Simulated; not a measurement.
# CHSi (doublet): r2SCAN, PBE0 over a scan of the distance Si1–C2, cc-pVDZ, part 2 of 3

Gaussian basis; cc-pVDZ, all electrons in the functionals. Earlier steps stand in the parts before.

### 11 r2SCAN, 4.548 Å

Contents of in.yaml:

```yaml
crystal:
  periodic: [false, false, false]
  atoms:
    - {symbol: Si, position_ang: [0.000000, 0.000000, -3.391808]}
    - {symbol: C, position_ang: [0.000000, 0.000000, 1.156192]}
    - {symbol: H, position_ang: [0.000000, 0.000000, 2.235615]}
basis:
  gaussian: {orbitals: cc-pVDZ}
magnetization: {spin_polarized: true, initial_magnetization: 1}
hamiltonian: {xc: {name: r2SCAN}}
output: {forces: true}
```

On the command line:

```
$ dft run in.yaml --threads 1 --pin off --events-out ev --progress --plain --max-ram 2393MiB
```

The program printed:

```text
Functional definition: r2SCAN
  name "r2SCAN"
  cite "Furness, Kaplan, Ning, Perdew & Sun, J. Phys. Chem. Lett. 11, 8208 (2020) doi:10.1021/acs.jpclett.0c02405"
  cite "Furness, Kaplan, Ning, Perdew & Sun, J. Phys. Chem. Lett. 11, 9248 (2020) doi:10.1021/acs.jpclett.0c03077"
  parent r2scan
  parameter k0 = 0.174
  parameter k1 = 0.065
  parameter a1 = 4.9479
  exchange = r2scan_x(k0 = k0, k1 = k1, a1 = a1)
  correlation = r2scan_c
362 factors; integrals over basis functions are off by at most 8.0e-4 eV
mean field evaluation 1: about -8885.4470 eV, gradient 4.4e1 eV
mean field evaluation 2: about -8634.5203 eV, gradient 7.2e1 eV
mean field evaluation 4: about -8889.3404 eV, gradient 3.7e1 eV
mean field evaluation 8: about -8905.8805 eV, gradient 3.0e1 eV
mean field evaluation 16: about -8919.3262 eV, gradient 8.2e-1 eV
mean field evaluation 32: about -8919.3772 eV, gradient 3.0e-2 eV
mean field evaluation 64: about -8838.6908 eV, gradient 4.8e1 eV
mean field evaluation 96: about -8834.9918 eV, gradient 4.6e1 eV
mean field evaluation 128: about -8913.8782 eV, gradient 1.5e1 eV
mean field evaluation 160: about -8919.4327 eV, gradient 8.6e-6 eV
mean field evaluation 192: about -8919.3304 eV, gradient 2.9e-2 eV
mean field evaluation 224: about -8911.8321 eV, gradient 1.4e1 eV
mean field evaluation 256: about -8919.6633 eV, gradient 1.4e-1 eV
mean field evaluation 288: about -8919.6355 eV, gradient 4.3e-2 eV
mean field -8919.68521752 eV, -327.7923857639 hartree, gradient 3.0e-6 eV, S^2 2.070346; 19 other end points of the search recorded, 0 dependent functions left out
the calculation of the forces begins
reference -8919.68522782 eV, -327.7923861426 hartree; 11, 10 occupied and 26, 27 virtual orbitals, 362 factors
WARN: the results are in doubt because the forces break the atoms' symmetry
Total energy: -8919.68522782 eV, -327.7923861426 hartree
Atom 0 at     0.000000     0.000000    -3.391808 Å, force     0.000000    -0.000226     0.063348 eV/Å
Atom 1 at     0.000000     0.000000     1.156192 Å, force     0.000000     0.001179    -1.817215 eV/Å
Atom 2 at     0.000000     0.000000     2.235615 Å, force     0.000000    -0.000953     1.753867 eV/Å
Dipole moment:    -0.000000     0.020112     0.330436 e Å
In doubt: the forces break the atoms' symmetry
```

It took 68 s on 1 thread of Arm Neoverse N1, shared host.

From the report: ⟨S²⟩ of the determinant 2.070 (pure doublet: 0.75). The determinant is far from a pure spin state, so its energy mixes those of several spin states (harmless only where they are near-degenerate, as at dissociation). The program marks this result as in doubt; its last lines say why.

From 1.683 Å: +539.5 kJ/mol.

### 12 r2SCAN, 5.842 Å

Contents of in.yaml:

```yaml
crystal:
  periodic: [false, false, false]
  atoms:
    - {symbol: Si, position_ang: [0.000000, 0.000000, 4.254474]}
    - {symbol: C, position_ang: [0.000000, 0.000000, -1.587526]}
    - {symbol: H, position_ang: [0.000000, 0.000000, -2.666949]}
basis:
  gaussian: {orbitals: cc-pVDZ}
magnetization: {spin_polarized: true, initial_magnetization: 1}
hamiltonian: {xc: {name: r2SCAN}}
output: {forces: true}
```

Launched as before.

The program printed:

```text
Functional definition: r2SCAN
  name "r2SCAN"
  cite "Furness, Kaplan, Ning, Perdew & Sun, J. Phys. Chem. Lett. 11, 8208 (2020) doi:10.1021/acs.jpclett.0c02405"
  cite "Furness, Kaplan, Ning, Perdew & Sun, J. Phys. Chem. Lett. 11, 9248 (2020) doi:10.1021/acs.jpclett.0c03077"
  parent r2scan
  parameter k0 = 0.174
  parameter k1 = 0.065
  parameter a1 = 4.9479
  exchange = r2scan_x(k0 = k0, k1 = k1, a1 = a1)
  correlation = r2scan_c
362 factors; integrals over basis functions are off by at most 8.0e-4 eV
mean field evaluation 1: about -8882.4074 eV, gradient 4.4e1 eV
mean field evaluation 2: about -8619.2881 eV, gradient 7.1e1 eV
mean field evaluation 4: about -8884.7835 eV, gradient 3.9e1 eV
mean field evaluation 8: about -8904.4299 eV, gradient 2.8e1 eV
mean field evaluation 16: about -8919.3129 eV, gradient 7.6e-1 eV
mean field evaluation 32: about -8919.3368 eV, gradient 6.8e-3 eV
mean field evaluation 64: about -8919.5567 eV, gradient 9.9e-3 eV
mean field evaluation 96: about -8919.3516 eV, gradient 2.0e0 eV
mean field evaluation 128: about -8919.3852 eV, gradient 1.3e-2 eV
mean field evaluation 160: about -8919.1893 eV, gradient 3.5e0 eV
mean field evaluation 192: about -8919.5785 eV, gradient 2.1e0 eV
mean field evaluation 224: about -8919.3847 eV, gradient 4.9e-1 eV
mean field -8919.65073488 eV, -327.7911185504 hartree, gradient 1.8e-6 eV, S^2 2.086310; 11 other end points of the search recorded, 0 dependent functions left out
the calculation of the forces begins
reference -8919.65074621 eV, -327.7911189666 hartree; 11, 10 occupied and 26, 27 virtual orbitals, 362 factors
Total energy: -8919.65074621 eV, -327.7911189666 hartree
Atom 0 at     0.000000     0.000000     4.254474 Å, force    -0.000001    -0.000072    -0.009062 eV/Å
Atom 1 at     0.000000     0.000000    -1.587526 Å, force     0.000037     0.000458     1.777999 eV/Å
Atom 2 at     0.000000     0.000000    -2.666949 Å, force    -0.000036    -0.000387    -1.768938 eV/Å
Dipole moment:     0.000284     0.020788    -0.302556 e Å
```

Run time: 54 s. Hardware: 1 thread of Arm Neoverse N1, shared host.

From the report: ⟨S²⟩ of the determinant 2.086 (pure doublet: 0.75). The determinant is far from a pure spin state, so its energy mixes those of several spin states (harmless only where they are near-degenerate, as at dissociation).

From 1.683 Å: +542.9 kJ/mol.

### 13 PBE0, 1.356 Å

Contents of in.yaml:

```yaml
crystal:
  periodic: [false, false, false]
  atoms:
    - {symbol: Si, position_ang: [0.000000, 0.000000, 1.263808]}
    - {symbol: C, position_ang: [0.000000, 0.000000, -0.092192]}
    - {symbol: H, position_ang: [0.000000, 0.000000, -1.171615]}
basis:
  gaussian: {orbitals: cc-pVDZ}
magnetization: {spin_polarized: true, initial_magnetization: 1}
hamiltonian: {xc: {name: PBE0}}
output: {forces: true, orbitals: {seedname: orbitals}}
```

The command is unchanged.

The program printed:

```text
Functional definition: PBE0
  name "PBE0"
  cite "Adamo & Barone, J. Chem. Phys. 110, 6158 (1999) doi:10.1063/1.478522"
  cite "Perdew, Burke & Ernzerhof, Phys. Rev. Lett. 77, 3865 (1996) doi:10.1103/PhysRevLett.77.3865"
  parent pbe
  parameter a = 0.25
  parameter kappa = 0.804
  parameter beta = 0.06672455060314922
  exchange = (1 - a)*pbe_x(kappa = kappa, mu = beta*pi^2/3) + a*exact_x
  correlation = pbe_c(beta = beta)
362 factors; integrals over basis functions are off by at most 1.2e-3 eV
mean field evaluation 1: about -8904.7214 eV, gradient 4.9e1 eV
mean field evaluation 2: about -8853.6721 eV, gradient 8.3e1 eV
mean field evaluation 4: about -8917.8535 eV, gradient 3.4e0 eV
mean field evaluation 8: about -8918.0023 eV, gradient 2.4e-1 eV
mean field evaluation 16: about -8918.0033 eV, gradient 5.8e-4 eV
mean field evaluation 32: about -8918.0038 eV, gradient 2.6e-1 eV
mean field evaluation 64: about -8918.1626 eV, gradient 7.8e-1 eV
mean field -8918.20880441 eV, -327.7381285831 hartree, gradient 8.1e-6 eV, S^2 0.753713; 4 other end points of the search recorded, 0 dependent functions left out
the calculation of the forces begins
reference -8918.20882259 eV, -327.7381292513 hartree; 11, 10 occupied and 26, 27 virtual orbitals, 362 factors
Total energy: -8918.20882259 eV, -327.7381292513 hartree
Atom 0 at     0.000000     0.000000     1.263808 Å, force    -0.000000    -0.000000    28.961083 eV/Å
Atom 1 at     0.000000     0.000000    -0.092192 Å, force     0.000000     0.000000   -28.747855 eV/Å
Atom 2 at     0.000000     0.000000    -1.171615 Å, force    -0.000000    -0.000000    -0.213228 eV/Å
Dipole moment:     0.000000    -0.000000    -0.228322 e Å
```

Run time: 6.5 s. Hardware: 1 thread of Arm Neoverse N1, shared host.

From the report: ⟨S²⟩ of the determinant 0.754 (pure doublet: 0.75).

The fields below are evaluated on a grid from the run's orbitals.

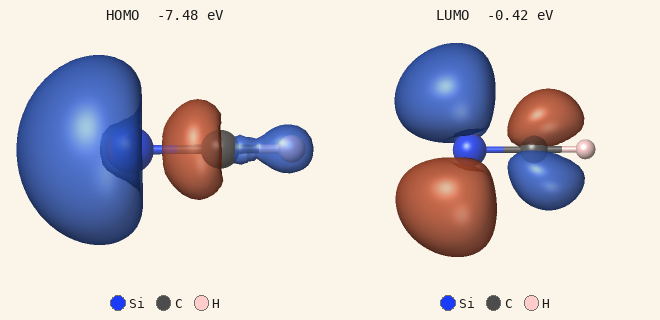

Frontier orbitals at PBE0/cc-pVDZ (alpha spin); each surface holds 70 % of the orbital's density, blue and red mark the sign.

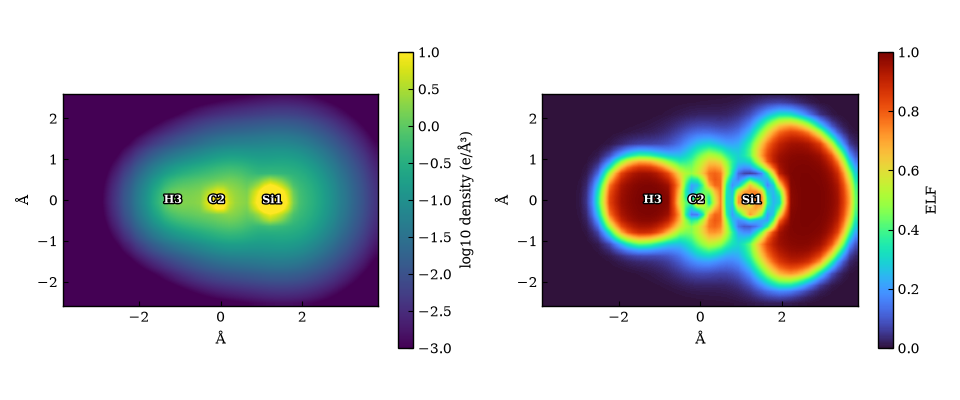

Density (left) and ELF (right) in a plane through or near 3 of the atoms.

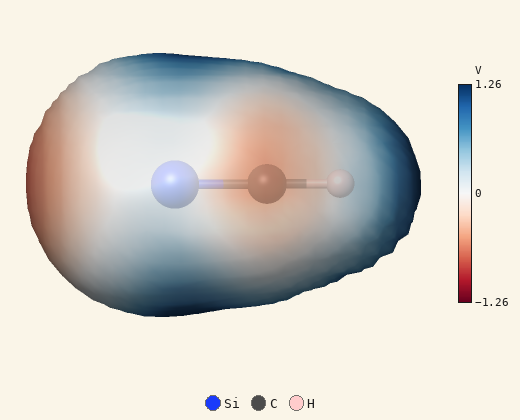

Electrostatic potential on the surface of density 0.002 e/bohr³; red is low, blue high. It runs from -0.67 to 1.26 V.

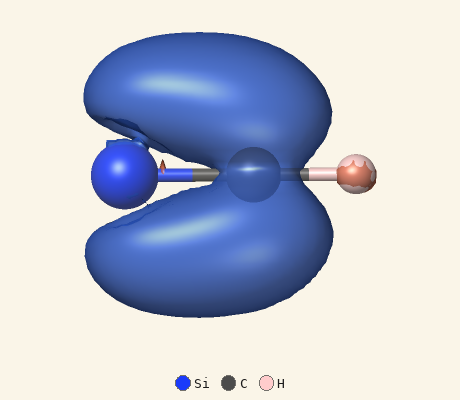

Spin density at ±0.03 e/Å³ (alpha excess blue, beta excess red).

### 14 PBE0, 1.536 Å

Contents of in.yaml:

```yaml
crystal:
  periodic: [false, false, false]
  atoms:
    - {symbol: Si, position_ang: [0.000000, 0.000000, 1.383808]}
    - {symbol: C, position_ang: [0.000000, 0.000000, -0.152192]}
    - {symbol: H, position_ang: [0.000000, 0.000000, -1.231615]}
basis:
  gaussian: {orbitals: cc-pVDZ}
magnetization: {spin_polarized: true, initial_magnetization: 1}
hamiltonian: {xc: {name: PBE0}}
output: {forces: true, orbitals: {seedname: orbitals}}
```

The command is unchanged.

The program printed:

```text
Functional definition: PBE0
  name "PBE0"
  cite "Adamo & Barone, J. Chem. Phys. 110, 6158 (1999) doi:10.1063/1.478522"
  cite "Perdew, Burke & Ernzerhof, Phys. Rev. Lett. 77, 3865 (1996) doi:10.1103/PhysRevLett.77.3865"
  parent pbe
  parameter a = 0.25
  parameter kappa = 0.804
  parameter beta = 0.06672455060314922
  exchange = (1 - a)*pbe_x(kappa = kappa, mu = beta*pi^2/3) + a*exact_x
  correlation = pbe_c(beta = beta)
362 factors; integrals over basis functions are off by at most 1.1e-3 eV
mean field evaluation 1: about -8907.9463 eV, gradient 4.5e1 eV
mean field evaluation 2: about -8850.3806 eV, gradient 8.3e1 eV
mean field evaluation 4: about -8920.0506 eV, gradient 4.0e0 eV
mean field evaluation 8: about -8920.2342 eV, gradient 5.8e-1 eV
mean field evaluation 16: about -8920.2427 eV, gradient 1.1e-3 eV
mean field evaluation 32: about -8921.3683 eV, gradient 4.2e-4 eV
mean field evaluation 64: about -8921.1763 eV, gradient 1.2e0 eV
mean field -8921.36831346 eV, -327.8542383991 hartree, gradient 1.4e-5 eV, S^2 0.754961; 4 other end points of the search recorded, 0 dependent functions left out
the calculation of the forces begins
reference -8921.36833193 eV, -327.8542390776 hartree; 11, 10 occupied and 26, 27 virtual orbitals, 362 factors
Total energy: -8921.36833193 eV, -327.8542390776 hartree
Atom 0 at     0.000000     0.000000     1.383808 Å, force     0.000000     0.000000     8.710513 eV/Å
Atom 1 at     0.000000     0.000000    -0.152192 Å, force    -0.000000    -0.000000    -8.391159 eV/Å
Atom 2 at     0.000000     0.000000    -1.231615 Å, force     0.000000     0.000000    -0.319354 eV/Å
Dipole moment:    -0.000000     0.000000    -0.147438 e Å
```

Wall time 5.5 s (1 thread of Arm Neoverse N1, shared host).

From the report: ⟨S²⟩ of the determinant 0.755 (pure doublet: 0.75).

The fields below are evaluated on a grid from the run's orbitals.

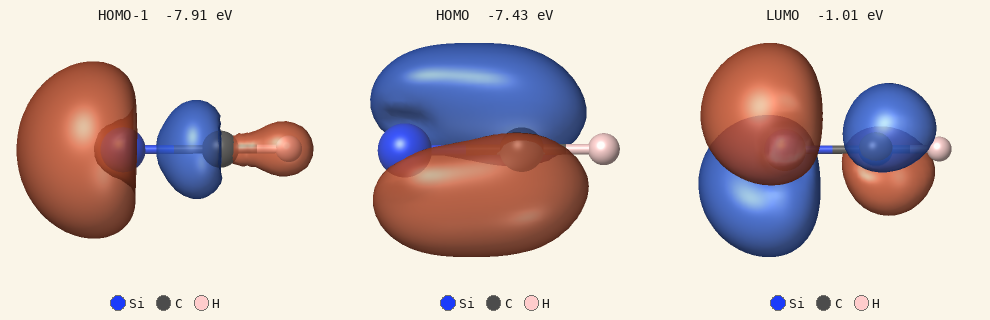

PBE0/cc-pVDZ orbitals (alpha spin) near the gap, drawn at the value that encloses 70 % of each; the two colours are the two signs.

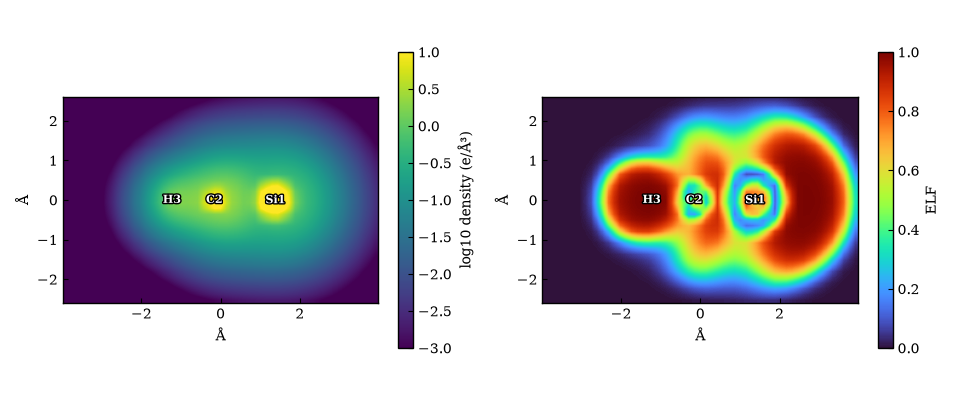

Density (left) and ELF (right) in a plane through or near 3 of the atoms.

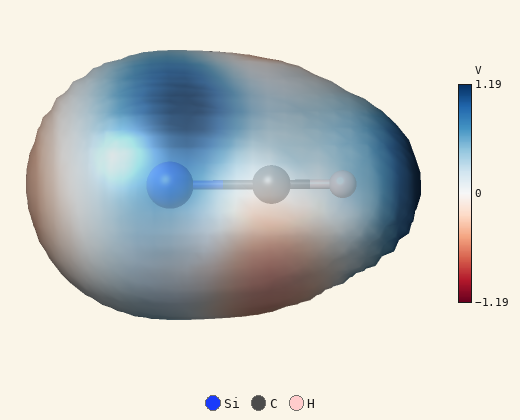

Electrostatic potential on the surface of density 0.002 e/bohr³; red is low, blue high. It runs from -0.67 V near C2 to 1.19 V near Si1.

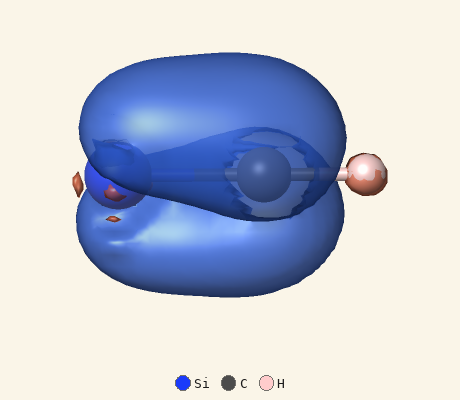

Spin density at ±0.03 e/Å³ (alpha excess blue, beta excess red).

### 15 PBE0, 1.683 Å

Contents of in.yaml:

```yaml
crystal:
  periodic: [false, false, false]
  atoms:
    - {symbol: Si, position_ang: [0.000000, 0.000000, 1.481442]}
    - {symbol: C, position_ang: [0.000000, 0.000000, -0.201009]}
    - {symbol: H, position_ang: [0.000000, 0.000000, -1.280432]}
basis:
  gaussian: {orbitals: cc-pVDZ}
magnetization: {spin_polarized: true, initial_magnetization: 1}
hamiltonian: {xc: {name: PBE0}}
output: {forces: true, orbitals: {seedname: orbitals}}
```

Launched as before.

The program printed:

```text
Functional definition: PBE0
  name "PBE0"
  cite "Adamo & Barone, J. Chem. Phys. 110, 6158 (1999) doi:10.1063/1.478522"
  cite "Perdew, Burke & Ernzerhof, Phys. Rev. Lett. 77, 3865 (1996) doi:10.1103/PhysRevLett.77.3865"
  parent pbe
  parameter a = 0.25
  parameter kappa = 0.804
  parameter beta = 0.06672455060314922
  exchange = (1 - a)*pbe_x(kappa = kappa, mu = beta*pi^2/3) + a*exact_x
  correlation = pbe_c(beta = beta)
362 factors; integrals over basis functions are off by at most 9.4e-4 eV
mean field evaluation 1: about -8907.7700 eV, gradient 4.5e1 eV
mean field evaluation 2: about -8841.8862 eV, gradient 8.6e1 eV
mean field evaluation 4: about -8920.0987 eV, gradient 1.4e1 eV
mean field evaluation 8: about -8921.9684 eV, gradient 8.3e-1 eV
mean field evaluation 16: about -8921.9886 eV, gradient 1.1e-2 eV
mean field evaluation 32: about -8920.2734 eV, gradient 2.0e-2 eV
mean field -8921.98858665 eV, -327.8770330182 hartree, gradient 2.7e-5 eV, S^2 0.758859; 4 other end points of the search recorded, 0 dependent functions left out
the calculation of the forces begins
reference -8921.98860551 eV, -327.8770337113 hartree; 11, 10 occupied and 26, 27 virtual orbitals, 362 factors
Total energy: -8921.98860551 eV, -327.8770337113 hartree
Atom 0 at     0.000000     0.000000     1.481442 Å, force     0.000000    -0.000000     0.624123 eV/Å
Atom 1 at     0.000000     0.000000    -0.201009 Å, force     0.000000    -0.000000    -0.217519 eV/Å
Atom 2 at     0.000000     0.000000    -1.280432 Å, force    -0.000000     0.000000    -0.406604 eV/Å
Dipole moment:     0.000000     0.000000    -0.075052 e Å
```

It took 4.2 s on 1 thread of Arm Neoverse N1, shared host.

From the report: ⟨S²⟩ of the determinant 0.759 (pure doublet: 0.75).

### 16 PBE0, 1.888 Å

Contents of in.yaml:

```yaml
crystal:
  periodic: [false, false, false]
  atoms:
    - {symbol: Si, position_ang: [0.000000, 0.000000, 1.618474]}
    - {symbol: C, position_ang: [0.000000, 0.000000, -0.269526]}
    - {symbol: H, position_ang: [0.000000, 0.000000, -1.348949]}
basis:
  gaussian: {orbitals: cc-pVDZ}
magnetization: {spin_polarized: true, initial_magnetization: 1}
hamiltonian: {xc: {name: PBE0}}
output: {orbitals: {seedname: orbitals}}
```

The command is unchanged.

The program printed (excerpt; [...] marks lines left out):

```text
Functional definition: PBE0
  name "PBE0"
  cite "Adamo & Barone, J. Chem. Phys. 110, 6158 (1999) doi:10.1063/1.478522"
  cite "Perdew, Burke & Ernzerhof, Phys. Rev. Lett. 77, 3865 (1996) doi:10.1103/PhysRevLett.77.3865"
  parent pbe
[...]
362 factors; integrals over basis functions are off by at most 6.7e-4 eV
[...]
mean field -8921.51483337 eV, -327.8596229062 hartree, gradient 2.9e-5 eV, S^2 0.830758; 2 other end points of the search recorded, 0 dependent functions left out
reference -8921.51485272 eV, -327.8596236174 hartree; 11, 10 occupied and 26, 27 virtual orbitals, 362 factors
Total energy: -8921.51485272 eV, -327.8596236174 hartree
```

Run time: 2.3 s. Hardware: 1 thread of Arm Neoverse N1, shared host.

From the report: ⟨S²⟩ of the determinant 0.831 (pure doublet: 0.75).

From 1.683 Å: +45.7 kJ/mol.

### 17 PBE0, 2.046 Å

Contents of in.yaml:

```yaml
crystal:
  periodic: [false, false, false]
  atoms:
    - {symbol: Si, position_ang: [0.000000, 0.000000, 1.723808]}
    - {symbol: C, position_ang: [0.000000, 0.000000, -0.322192]}
    - {symbol: H, position_ang: [0.000000, 0.000000, -1.401615]}
basis:
  gaussian: {orbitals: cc-pVDZ}
magnetization: {spin_polarized: true, initial_magnetization: 1}
hamiltonian: {xc: {name: PBE0}}
output: {orbitals: {seedname: orbitals}}
```

The command is unchanged.

The program printed (excerpt; [...] marks lines left out):

```text
Functional definition: PBE0
  name "PBE0"
  cite "Adamo & Barone, J. Chem. Phys. 110, 6158 (1999) doi:10.1063/1.478522"
  cite "Perdew, Burke & Ernzerhof, Phys. Rev. Lett. 77, 3865 (1996) doi:10.1103/PhysRevLett.77.3865"
  parent pbe
[...]
362 factors; integrals over basis functions are off by at most 8.2e-4 eV
[...]
mean field -8920.77674519 eV, -327.8324986661 hartree, gradient 1.7e-5 eV, S^2 1.138104; 2 other end points of the search recorded, 0 dependent functions left out
reference -8920.77676472 eV, -327.8324993838 hartree; 11, 10 occupied and 26, 27 virtual orbitals, 362 factors
Total energy: -8920.77676472 eV, -327.8324993838 hartree
```

Wall time 2.5 s (1 thread of Arm Neoverse N1, shared host).

From the report: ⟨S²⟩ of the determinant 1.138 (pure doublet: 0.75).

From 1.683 Å: +116.9 kJ/mol.

Orbitals, density, ELF and potential are computed afterwards from the orbital file.

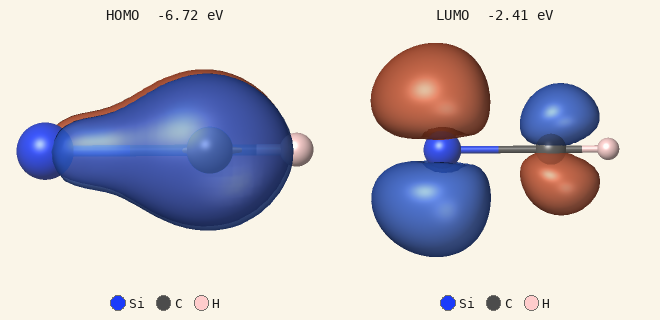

PBE0/cc-pVDZ orbitals (alpha spin) near the gap, drawn at the value that encloses 70 % of each; the two colours are the two signs.

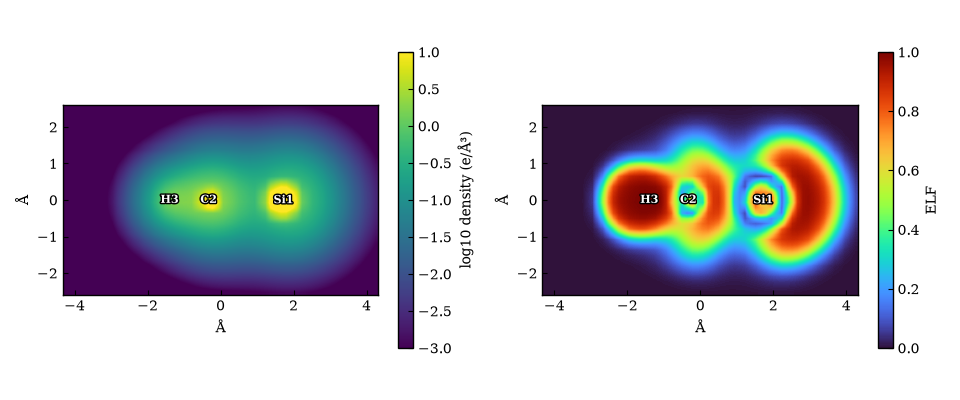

Density (left) and ELF (right) in a plane through or near 3 of the atoms.

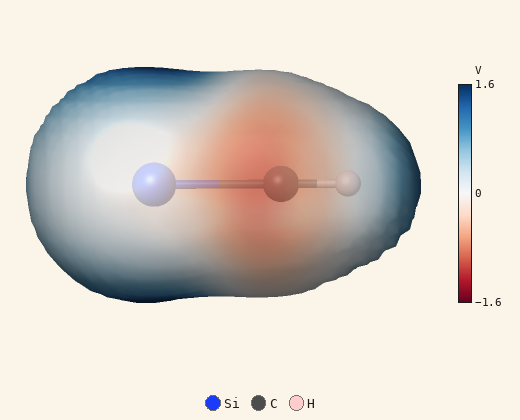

The potential that a unit positive charge feels on the 0.002 e/bohr³ surface, from -0.85 V near C2 to 1.60 V near Si1.

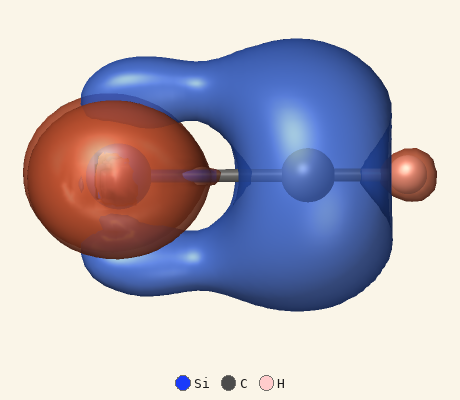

Spin density at ±0.03 e/Å³ (alpha excess blue, beta excess red).

(Part 2 of 3 ends here.)
